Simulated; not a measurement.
**Charge state 0 of Mg_Al-H in AlN (P6_3mc)**

One charge state (0) of a complex in AlN (P6_3mc), run in a cell of 192 host atoms with 1 Mg put on a site of the host and 1 H added.

Method: plane-wave PAW DFT, LDA; relaxation and single points of a defect supercell.

## (1) Starting point

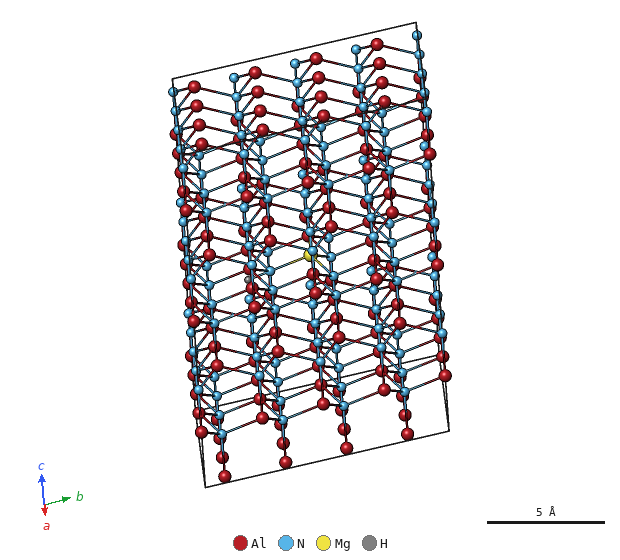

Start, viewed slightly off an axis; aluminium red, nitrogen blue, magnesium yellow, hydrogen grey. Some periodic images of atoms are drawn too.

The cell holds 193 atoms: 95 Al, 96 N, 1 Mg and 1 H. Its edges and angles: a = 12.355 Å, b = 12.355 Å, c = 14.830 Å, α = 90.0°, β = 90.0°, γ = 120.0°. It derives from AlN (space group P6_3mc). Nearest the centre at fractional (0.417, 0.333, 0.499): Mg65 at 0.00 Å, N55 at 1.88 Å, N115 at 1.88 Å, N67 at 1.88 Å, N68 at 1.89 Å, H193 at 2.90 Å, Al110 at 3.05 Å, Al50 at 3.05 Å.

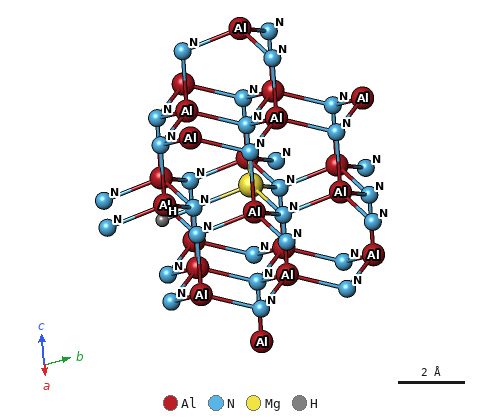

The atoms within 5 Å of the centre.

Known beforehand: the electronic dielectric constant, (4.50, 4.50, 4.73), and the static one, (8.21, 8.21, 9.77), from a response run on this crystal (DFPT, PBEsol) at that run's own cell.

The cell's shortest repeat is 12.4 Å.

## (2) Relaxing the atoms, LDA

Each atom starts 0.05 Å or so off its site in a random direction: a symmetric start keeps its symmetry, and would miss off-centre moves and Jahn–Teller distortions. Forces are taken at the zone centre alone.

q0.relax_smeared/input.yaml reads:

```yaml
crystal:
  lattice:
    - [3.08877114, 0.0, 0.0]
    - [-1.54438557, 2.67495427, 0.0]
    - [0.0, 0.0, 4.94327145]
  atoms:
    - { symbol: Al, position: [0.66666667, 0.33333333, 0.49700755] }
    - { symbol: Al, position: [0.33333333, 0.66666667, 0.99700755] }
    - { symbol: "N", position: [0.33333333, 0.66666667, 0.37899245] }
    - { symbol: "N", position: [0.66666667, 0.33333333, 0.87899245] }
  supercell: [4, 4, 3]
  defects:
    - { substitution: { at: 64, symbol: Mg } }
    - { interstitial: { symbol: H, position: [0.287955, 0.075909, 0.438249] } }
basis:
  ecutwfc: 420
  xc_grid: 2
hamiltonian:
  xc: lda
kpoints:
  mp_grid: { grid: [1, 1, 1] }
scf:
  occupations: { method: fermi_dirac, width: 0.01 }
  max_iter: 60
output:
  forces: true
  charged_corrections:
    epsilon: [4.5, 4.5, 4.73]
    static_epsilon: [8.21, 8.21, 9.77]
    defect_position: [0.416667, 0.333333, 0.499003]
relax:
  f_tol: 0.01
  max_steps: 80
  random_displacement: { amplitude: 0.05, seed: 7 }
checkpoint:
  write: "../q0.relax_smeared.run"
  compress: false
  write_wavefunctions: true
  write_every: 100000
```

On the command line:

```bash
$ dft run input.yaml --threads 4 --pin off --max-ram 14131MiB --backend cpu --events-out ev --progress --plain --runs-dir out
```

Numbers of over 12 decimals in the logs are rounded to 6 here.

What it wrote:

```text
[... repeated set-up lines and file paths are left out, and long positions are rounded to six places ...]
Engine: dft, aarch64-unknown-linux-gnu
Pseudopotentials: kind: paw
Pseudopotential: Al, paw, valence charge 3, recommended cutoff 420 eV (normal), Al.paw
Pseudopotential: N, paw, valence charge 5, recommended cutoff 420 eV (normal), N.paw
Pseudopotential: Mg, paw, valence charge 10, recommended cutoff 420 eV (normal), Mg.paw
Pseudopotential: H, paw, valence charge 1, recommended cutoff 420 eV (normal), H.paw
Functional definition: SPW92
  exchange = slater_x
  correlation = pw_c
Crystal: 193 atoms, lattice volume = 1960.459 Å³
Basis set: ecut = 420 eV, 38359 PW (Γ), exchange–correlation on 180×180×200 points (8 copies of the dense FFT grid, shifted against one another)
Bands: 581, of which v1, the nominal top of the filled ones, is band 388 counted from 1 (387 counted from 0)
Symmetry: 1 space group operations
k-points: 1
Non-local potential: Al, projectors of the file, l = 0: 2, l = 1: 2, l = 2: 1
Non-local potential: N, projectors of the file, l = 0: 2, l = 1: 2, l = 2: 1
Non-local potential: Mg, projectors of the file, l = 0: 3, l = 1: 2, l = 2: 1
Non-local potential: H, projectors of the file, l = 0: 2, l = 1: 1
PAW form: soft (Blöchl's): semilocal exchange-correlation on the pseudo side does not see the compensation charge
PAW frozen core: Al, regenerated for the run's functional, and the local potential with it (the file was generated under x = pbe(κ = 0.804, μ = 0.219515), c = pbe(β = 0.066725))
PAW frozen core: N, regenerated for the run's functional, and the local potential with it (the file was generated under x = pbe(κ = 0.804, μ = 0.219515), c = pbe(β = 0.066725))
PAW frozen core: Mg, regenerated for the run's functional, and the local potential with it (the file was generated under x = pbe(κ = 0.804, μ = 0.219515), c = pbe(β = 0.066725))
PAW one-centre angular grid: Al, 110 points (default); XC on 64 Gauss nodes
PAW one-centre angular grid: N, 110 points (default); XC on 64 Gauss nodes
PAW one-centre angular grid: Mg, 110 points (default); XC on 64 Gauss nodes
PAW one-centre angular grid: H, 110 points (default); XC on 64 Gauss nodes
Initial density: superposition of atomic densities (neutral atoms: chi_scale 0, normalization atom), corrected by the library's trained network
Initial wavefunctions: pseudopotential atomic-orbital guess
Functional: x = slater, c = lda
SCF iter   1: F=—  HF=-86820.446756 eV  |F-HF|=—  |Δ(HF+E_count)|=         —  Δρ=8.58e-3  dr2=1.68e0  ethr=1.77e-3  ⟨swp⟩=6.0  Hψ=2645  notcnv=0  defer=88
preconditioner: auto → Resta (q_TF=auto, 2.338 Å⁻¹)  ε∞=4.2  [insulator: Δε(μ)=4.111 eV  Ē_g=13.076 eV  σ=0.010 eV  W_gap=1.00  n_scr=424 (ndim 8)  ℏωp=23.2 eV  f_vac=0.000  D(μ)=0.00/eV (n_scr^D=0)  ε∞_Penn≈4.2]
SCF iter   2: F=—  HF=-86819.972119 eV  |F-HF|=—  |Δ(HF+E_count)|=   4.75e-1  Δρ=3.51e-3  dr2=2.77e-1  ethr=2.17e-4  ⟨swp⟩=2.0  Hψ=1057  notcnv=0  defer=185
SCF iter   3: F=—  HF=-86819.883484 eV  |F-HF|=—  |Δ(HF+E_count)|=   8.86e-2  Δρ=8.13e-4  dr2=1.61e-2  ethr=3.57e-5  ⟨swp⟩=2.0  Hψ=786  notcnv=0  defer=186
SCF iter   4: F=—  HF=-86819.877835 eV  |F-HF|=—  |Δ(HF+E_count)|=   5.65e-3  Δρ=1.21e-4  dr2=8.98e-4  ethr=2.07e-6  ⟨swp⟩=2.0  Hψ=789  notcnv=0  defer=186
SCF iter   5: F=—  HF=-86819.877796 eV  |F-HF|=—  |Δ(HF+E_count)|=   3.99e-5  Δρ=4.04e-5  dr2=6.69e-5  ethr=1.16e-7  ⟨swp⟩=2.0  Hψ=770  notcnv=0  defer=186
SCF iter   6: F=—  HF=-86819.877774 eV  |F-HF|=—  |Δ(HF+E_count)|=   2.21e-5  Δρ=1.25e-5  dr2=6.38e-6  ethr=8.62e-9  ⟨swp⟩=2.0  Hψ=783  notcnv=0  defer=186
SCF iter   7: F=-86819.877771 eV  HF=-86819.877772 eV  |F-HF|=3.82e-7  |Δ(HF+E_count)|=   1.83e-6  Δρ=2.69e-6  dr2=4.33e-7  ethr=3.22e-10  ⟨swp⟩=4.0  Hψ=1479  notcnv=0
SCF 1 converged in 7 iterations: F = -86819.877771 eV  dr2 = 4.33e-7
  greatest PAW one-centre occupation: 1.001 electrons in one spin orbital (limit 2), on the Mg atom at site 64 (counted from 0), in its partial waves of l = 1
relax step   1: F+E_penalty+E_count = -86819.87777130 eV  Δ(F+E_penalty+E_count) = +0.000e0 eV  max|allowed force component| = 4.753e0 eV/Å  Δτ_max = 0.0000 Å  (7 SCF iters, dr2 threshold 2.50e-6 eV, accepted)
[... the SCF cycles and remarks between the steps are left out from here to the last step ...]
relax step   2: F+E_penalty+E_count = -86824.64183103 eV  Δ(F+E_penalty+E_count) = -4.764e0 eV  max|allowed force component| = 1.721e0 eV/Å  Δτ_max = 0.1682 Å  (6 SCF iters, dr2 threshold 1.00e-4 eV, accepted)
relax step   3: F+E_penalty+E_count = -86826.70325022 eV  Δ(F+E_penalty+E_count) = -2.061e0 eV  max|allowed force component| = 8.389e-1 eV/Å  Δτ_max = 0.2000 Å  (6 SCF iters, dr2 threshold 1.00e-4 eV, accepted)
relax step   4: F+E_penalty+E_count = -86826.73797193 eV  Δ(F+E_penalty+E_count) = -3.472e-2 eV  max|allowed force component| = 4.653e-1 eV/Å  Δτ_max = 0.0997 Å  (6 SCF iters, dr2 threshold 9.22e-5 eV, accepted)
relax step   5: F+E_penalty+E_count = -86826.76829373 eV  Δ(F+E_penalty+E_count) = -3.032e-2 eV  max|allowed force component| = 7.189e-2 eV/Å  Δτ_max = 0.0426 Å  (6 SCF iters, dr2 threshold 5.15e-5 eV, accepted)
relax step   6: F+E_penalty+E_count = -86826.76954906 eV  Δ(F+E_penalty+E_count) = -1.255e-3 eV  max|allowed force component| = 6.018e-2 eV/Å  Δτ_max = 0.0318 Å  (6 SCF iters, dr2 threshold 3.23e-7 eV, accepted)
relax step   7: F+E_penalty+E_count = -86826.77021200 eV  Δ(F+E_penalty+E_count) = -6.629e-4 eV  max|allowed force component| = 1.961e-2 eV/Å  Δτ_max = 0.0074 Å  (6 SCF iters, dr2 threshold 2.26e-7 eV, accepted)
SCF iter   1: F=—  HF=-86826.770052 eV  |F-HF|=—  |Δ(HF+E_count)|=         —  Δρ=5.35e-5  dr2=1.17e-4  ethr=6.94e-8  ⟨swp⟩=4.0  Hψ=1337  notcnv=0  defer=183
SCF iter   2: F=—  HF=-86826.770053 eV  |F-HF|=—  |Δ(HF+E_count)|=   1.02e-6  Δρ=2.72e-5  dr2=4.15e-5  ethr=1.50e-8  ⟨swp⟩=1.0  Hψ=669  notcnv=0  defer=183
SCF iter   3: F=—  HF=-86826.770310 eV  |F-HF|=—  |Δ(HF+E_count)|=   2.58e-4  Δρ=4.78e-6  dr2=3.01e-6  ethr=5.35e-9  ⟨swp⟩=2.0  Hψ=782  notcnv=0  defer=183
SCF iter   4: F=—  HF=-86826.770309 eV  |F-HF|=—  |Δ(HF+E_count)|=   8.08e-7  Δρ=2.63e-6  dr2=4.99e-7  ethr=3.88e-10  ⟨swp⟩=2.0  Hψ=570  notcnv=0  defer=183
iter 5 did not close the SCF: its close was put off for the readings that it lacked (scf_convergence_deferred on its scf_iter line)
SCF iter   5: F=-86826.770309 eV  HF=-86826.770309 eV  |F-HF|=1.09e-8  |Δ(HF+E_count)|=   1.41e-7  Δρ=6.64e-7  dr2=1.41e-8  ethr=6.43e-11  ⟨swp⟩=2.0  Hψ=683  notcnv=0  defer=183
SCF iter   6: F=-86826.770309 eV  HF=-86826.770309 eV  |F-HF|=1.09e-9  |Δ(HF+E_count)|=   3.61e-9  Δρ=2.36e-7  dr2=1.33e-9  ethr=1.82e-12  ⟨swp⟩=2.0  Hψ=1369  notcnv=0
SCF 8 converged in 6 iterations: F = -86826.770309 eV  dr2 = 1.33e-9
relax step   8: F+E_penalty+E_count = -86826.77030927 eV  Δ(F+E_penalty+E_count) = -9.728e-5 eV  max|allowed force component| = 4.287e-3 eV/Å  Δτ_max = 0.0012 Å  (6 SCF iters, accepted)
NSCF: frozen V_eff on 1 k-points
the band table was solved once a step of the walk had ended and its energy, with any forces and stress, was formed, with the checks that follow a solve (2403 applications of the Hamiltonian). They found nothing against the state; [...]
SCF converged after 6 iterations
Free energy (F): -86826.770309 eV
Harris-Foulkes:  -86826.770309 eV  (|F-HF|=1.09e-9)
Internal energy: -86826.770309 eV  (E = F + TS)
E sigma→0 (E₀):  -86826.770309 eV
Fermi energy:    9.356000 eV
--- Per-component energies (eV) ---
  E_band       = 1108.138525
  E_kinetic    = 15422.935278
  E_local      = -23260.888403  (includes V_loc(G=0)·N_el)
  E_nonlocal   = 5620.163925
  E_hartree    = 8055.786568
  E_xc         = -9682.373157
  E_vxc        = -10381.976557  (∫ρ·V_xc dr)
  E_paw        = -53792.078615  (= ΣΔE_a)
  E_vpaw       = -2403.676617  (= ΣTr[D̂ρ^β])
  E_aug_tail   = 0.007542  (compensation charges beyond the density's cutoff)
  E_ewald      = -29203.451225
  E_core_change = 13.127778  (= ΣΔE_core)
  E_smearing   = -0.000000  (= −TS)
  E_closure    = -0.000000  (closes the sum)
  Σ components = -86826.770309   (vs F -86826.770309, Δ=0.00e0)
--- Forces (eV/Å), atoms counted from 1 ---
  atom   1  Al     0.00069240    -0.00044788     0.00012908
  atom   2  Al    -0.00045789    -0.00098249    -0.00167217
  [... 47 atoms left out ...]
  atom  50  Al    -0.00030758    -0.00017990    -0.00243730
  [... 3 atoms left out ...]
  atom  54  Al     0.00011136    -0.00109309     0.00047083
  atom  55  N      0.00198040     0.00428723     0.00358392
  [... 9 atoms left out ...]
  atom  65  Mg    -0.00002393    -0.00171743    -0.00165637
  [... 1 atom left out ...]
  atom  67  N      0.00025839     0.00046105     0.00230234
  atom  68  N     -0.00041659     0.00083133     0.00189373
  [... 41 atoms left out ...]
  atom 110  Al    -0.00080881    -0.00001466    -0.00202459
  [... 3 atoms left out ...]
  atom 114  Al    -0.00010413    -0.00022354    -0.00008983
  atom 115  N      0.00049451     0.00091321     0.00231225
  [... 77 atoms left out ...]
  atom 193  H     -0.00011749    -0.00280585    -0.00127755
  max |Σ_I F_I| component: 4.08e-6 eV/Å
--- Band table (eV) ---
  k-point 0: bands = ["-64.6871", "-32.1703", "-32.1101", "-32.1004", [... 573 left out ...] "17.7954", "17.9041", "17.9784", "17.9813"]
--- Relaxed structure (8 steps of the walk, 8 accepted, 0 SCFs on fresh bases) ---
  F+E_penalty+E_count = -86826.77030927 eV   max|allowed force component| = 4.287e-3 eV/Å
  atoms:
    - { symbol: Al, position: [0.165806, 0.083464, 0.164193] }
    - { symbol: Al, position: [0.083449, 0.167735, 0.331743] }
    [... 47 atoms left out ...]
    - { symbol: Al, position: [0.334596, 0.169016, 0.322974] }
    [... 3 atoms left out ...]
    - { symbol: Al, position: [0.333577, 0.166994, 0.668579] }
    - { symbol: N, position: [0.321632, 0.143129, 0.453144] }
    [... 9 atoms left out ...]
    - { symbol: Mg, position: [0.415983, 0.331813, 0.496946] }
    [... 1 atom left out ...]
    - { symbol: N, position: [0.327186, 0.420547, 0.456951] }
    - { symbol: N, position: [0.415589, 0.331015, 0.633303] }
    [... 41 atoms left out ...]
    - { symbol: Al, position: [0.586327, 0.418626, 0.332577] }
    [... 3 atoms left out ...]
    - { symbol: Al, position: [0.582385, 0.415891, 0.665921] }
    - { symbol: N, position: [0.593511, 0.420541, 0.456951] }
    [... 77 atoms left out ...]
    - { symbol: H, position: [0.274860, 0.049582, 0.432731] }
```

Elapsed: 4.1 min, on 4 threads of Arm Neoverse V1, shared host; peak memory 3.3 GiB; 16 min of CPU time.

The steps of the relaxation:

```tsv
step	energy less that of the first step (eV)	largest force component (eV/Å)
1	0.0000	4.7529
2	-4.7641	1.7206
3	-6.8255	0.8389
4	-6.8602	0.4653
5	-6.8905	0.0719
6	-6.8918	0.0602
7	-6.8924	0.0196
8	-6.8925	0.0043
```

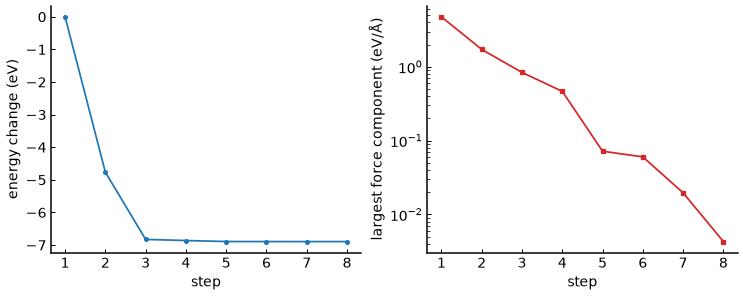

Energy and largest force along the relaxation.

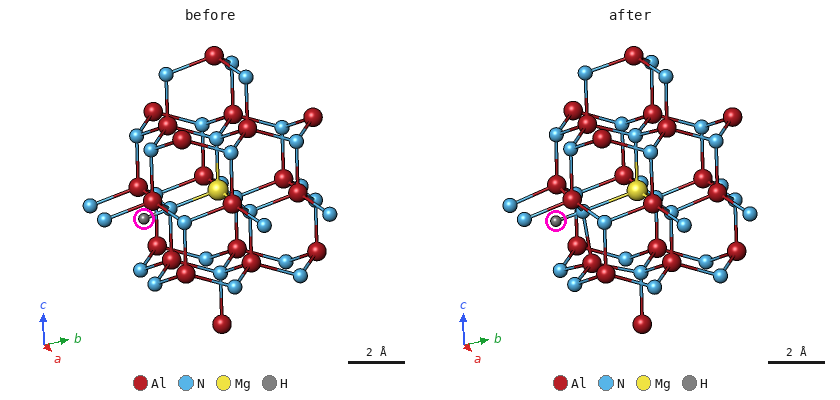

Before and after: the atoms that start within 5 Å of the centre. H193, which moves most, is ringed if it is among them.

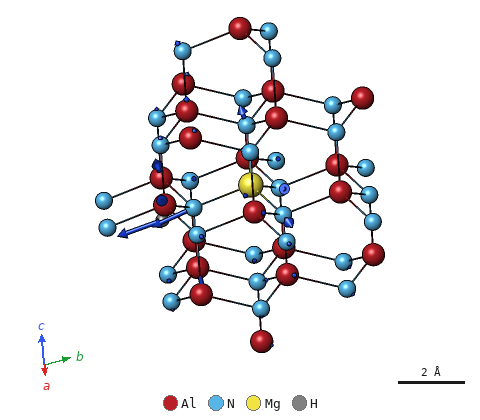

Displacements in the relaxation from the typed sites near the centre, exaggerated; the longest in the cell stands for 0.30 Å.

The atoms that moved most (Å, from the sites as typed, ahead of the random displacement):

```tsv
atom	dx	dy	dz	length
H193	0.000	-0.283	-0.082	0.295
N55	0.000	-0.253	-0.097	0.271
Al50	0.000	0.024	-0.139	0.141
Al5	-0.111	-0.019	0.063	0.130
Al53	0.111	-0.019	0.063	0.129
N67	-0.101	0.040	-0.041	0.116
N115	0.101	0.040	-0.041	0.116
N68	0.000	-0.026	0.103	0.106
```

The largest force component ends at 0.0043 eV/Å, within the tolerance of 0.01 eV/Å. The energy fell by 6.89 eV, counted from the randomly displaced start.

The atoms nearest to the centre after the run:

```tsv
atom	distance (Å)
Mg65	0.035
N67	1.991
N68	1.992
N115	1.992
N55	2.146
Al66	3.044
Al114	3.045
N64	3.052
Al62	3.063
Al110	3.064
Al54	3.081
Al77	3.085
Al125	3.086
Al17	3.107
Al113	3.109
```

Neighbours of the added atoms: H193: N55 1.05, Al5 1.99, Al53 1.99 Å.

(Continued in part 2 of 2.)

[Logs are printed without paths, hosts, clocks, repeated set-up lines and the standing remarks that a program may print on its own settings, such as how far it seeks lower states.]

[Hosts, paths, dates, database ids (printed as entryN), source tags and the programs' standing remarks are cut or masked in the printed files.]

[A defect's name tells the site on which it was built; relaxed atoms can leave that site.]

[For some hosts the program warned that the k-mesh of the response run may be too coarse for force constants and the static dielectric constant; such warnings are not shown here.]
